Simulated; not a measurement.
# Run report: Al₁₆AuP₁₆, geometry relaxation (part 1 of 5)

- system: Al₁₆AuP₁₆ (slab, 33 atoms in the cell)
- method: DFT PBE, scalar-relativistic, plane waves, PAW, spin-polarised

The structure derives from a Materials Project entry. The input holds or restrains some coordinates. Forces given for the steps count only the free coordinates. It belongs to a series of runs on one base structure; here: Au at a top P site, atoms relaxed. Figures and captions count atoms from 1; the log counts them from 0 in places.

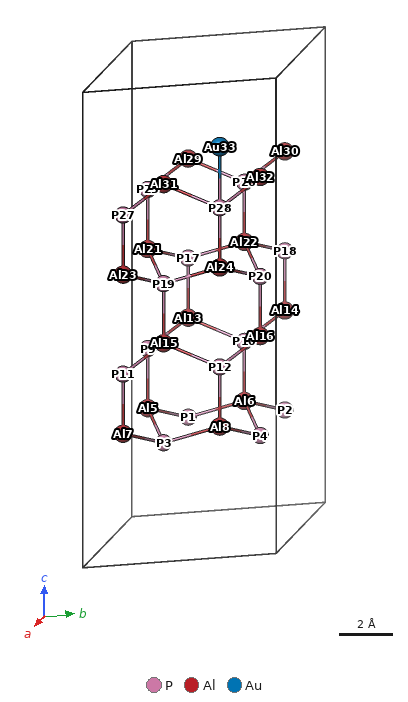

**Figure 1.** The starting structure (ball-and-stick view of the cell of the calculation, with the vacuum cut short, seen slightly off an axis; atoms are numbered from 1 in the order of the input). An atom can appear more than once, as a periodic image.

**The input**
```yaml
crystal:
  lattice:
    - [7.72696558, 0.0, 0.0]
    - [-3.86348278, 6.69174848, 0.0]
    - [0.0, 0.0, 28.9457204221]
  atoms:
    - { symbol: P, position: [0.166666665, 0.33333333, 0.2936530816] }
    - { symbol: P, position: [0.166666665, 0.83333333, 0.2936530816] }
    - { symbol: P, position: [0.666666665, 0.33333333, 0.2936530816] }
    - { symbol: P, position: [0.666666665, 0.83333333, 0.2936530816] }
    - { symbol: Al, position: [0.333333335, 0.16666667, 0.321068384] }
    - { symbol: Al, position: [0.333333335, 0.66666667, 0.321068384] }
    - { symbol: Al, position: [0.833333335, 0.16666667, 0.321068384] }
    - { symbol: Al, position: [0.833333335, 0.66666667, 0.321068384] }
    - { symbol: P, position: [0.333333335, 0.16666667, 0.403193336] }
    - { symbol: P, position: [0.333333335, 0.66666667, 0.403193336] }
    - { symbol: P, position: [0.833333335, 0.16666667, 0.403193336] }
    - { symbol: P, position: [0.833333335, 0.66666667, 0.403193336] }
    - { symbol: Al, position: [0.166666665, 0.33333333, 0.4306086385] }
    - { symbol: Al, position: [0.166666665, 0.83333333, 0.4306086385] }
    - { symbol: Al, position: [0.666666665, 0.33333333, 0.4306086385] }
    - { symbol: Al, position: [0.666666665, 0.83333333, 0.4306086385] }
    - { symbol: P, position: [0.166666665, 0.33333333, 0.5127335905] }
    - { symbol: P, position: [0.166666665, 0.83333333, 0.5127335905] }
    - { symbol: P, position: [0.666666665, 0.33333333, 0.5127335905] }
    - { symbol: P, position: [0.666666665, 0.83333333, 0.5127335905] }
    - { symbol: Al, position: [0.333333335, 0.16666667, 0.5401488929] }
    - { symbol: Al, position: [0.333333335, 0.66666667, 0.5401488929] }
    - { symbol: Al, position: [0.833333335, 0.16666667, 0.5401488929] }
    - { symbol: Al, position: [0.833333335, 0.66666667, 0.5401488929] }
    - { symbol: P, position: [0.333333335, 0.16666667, 0.622273845] }
    - { symbol: P, position: [0.333333335, 0.66666667, 0.622273845] }
    - { symbol: P, position: [0.833333335, 0.16666667, 0.622273845] }
    - { symbol: P, position: [0.833333335, 0.66666667, 0.622273845] }
    - { symbol: Al, position: [0.166666665, 0.33333333, 0.6496891474] }
    - { symbol: Al, position: [0.166666665, 0.83333333, 0.6496891474] }
    - { symbol: Al, position: [0.666666665, 0.33333333, 0.6496891474] }
    - { symbol: Al, position: [0.666666665, 0.83333333, 0.6496891474] }
    - { symbol: Au, position: [0.833333335, 0.66666667, 0.7063469184], spin: 1.0 }
basis:
  ecutwfc: 420.0
  fft_grid_basis: typed
kpoints:
  mp_grid: { grid: [6, 6, 1] }
hamiltonian:
  xc: pbe
  pseudopotentials: { kind: paw }
scf:
  occupations: { method: gaussian, width: 0.05 }
output:
  forces: true
  eigenvalues: true
  populations: true
efield:
  axis: 3
  dipole_correction: true
  ramp_width: 0.04
magnetization:
  spin_polarized: true
relax:
  adjacent_minimum: "off"
  f_tol: 0.04
  max_steps: 40
  constraints: [{ sites: [0, 1, 2, 3, 4, 5, 6, 7, 8, 9, 10, 11, 12, 13, 14, 15] }]
```

Command:
```bash
dft run input.yaml --threads 4 --pin off --max-ram 8847MiB --backend cpu --events-out ev --progress --plain --runs-dir out
```

**What the program printed**
```
Engine: dft, aarch64-unknown-linux-gnu
Pseudopotentials: kind: paw
Pseudopotential: P, paw, valence charge 5, recommended cutoff 420 eV (normal), P.paw
Pseudopotential: Al, paw, valence charge 3, recommended cutoff 420 eV (normal), Al.paw
Pseudopotential: Au, paw, valence charge 19, recommended cutoff 420 eV (normal), Au.paw
Functional definition: PBE
  parameter kappa = 0.804
  parameter beta = 0.06672455060314922
  exchange = pbe_x(kappa = kappa, mu = beta*pi^2/3)
  correlation = pbe_c(beta = beta)
Crystal: 33 atoms, lattice volume = 1496.694 Å³
Basis set: ecut = 420 eV, 29179 PW (Γ), exchange–correlation on 108×108×400 points (8 copies of the dense FFT grid, shifted against one another)
Bands: 107, of which v1, the nominal top of the filled ones, is band 74 counted from 1 (73 counted from 0)
Symmetry: 6 space group operations
k-points: 7 of 36 (time reversal used)
Non-local potential: P, projectors of the file, l = 0: 2, l = 1: 2, l = 2: 2
Non-local potential: Al, projectors of the file, l = 0: 2, l = 1: 2, l = 2: 1
Non-local potential: Au, projectors of the file, l = 0: 3, l = 1: 2, l = 2: 2, l = 3: 1
PAW form: soft (Blöchl's): semilocal exchange-correlation on the pseudo side does not see the compensation charge
PAW one-centre angular grid: P, 110 points (default); XC on 64 Gauss nodes
PAW one-centre angular grid: Al, 110 points (default); XC on 64 Gauss nodes
PAW one-centre angular grid: Au, 590 points (default); XC on 64 Gauss nodes
Initial density: superposition of atomic densities (neutral atoms: chi_scale 0, normalization atom)
Starting moments: Σ|m| = 1 μB on 1 of 33 sites
Initial wavefunctions: pseudopotential atomic-orbital guess
Functional: x = pbe(κ = 0.804, μ = 0.2195149727645171), c = pbe(β = 0.06672455060314922)
```

Timing: the PBE relaxation behind this (33 atoms in its input) took 20 min on 4 threads of Arm Neoverse V1, with a peak memory of 4.2 GiB. The host was shared, and the program was a development build.
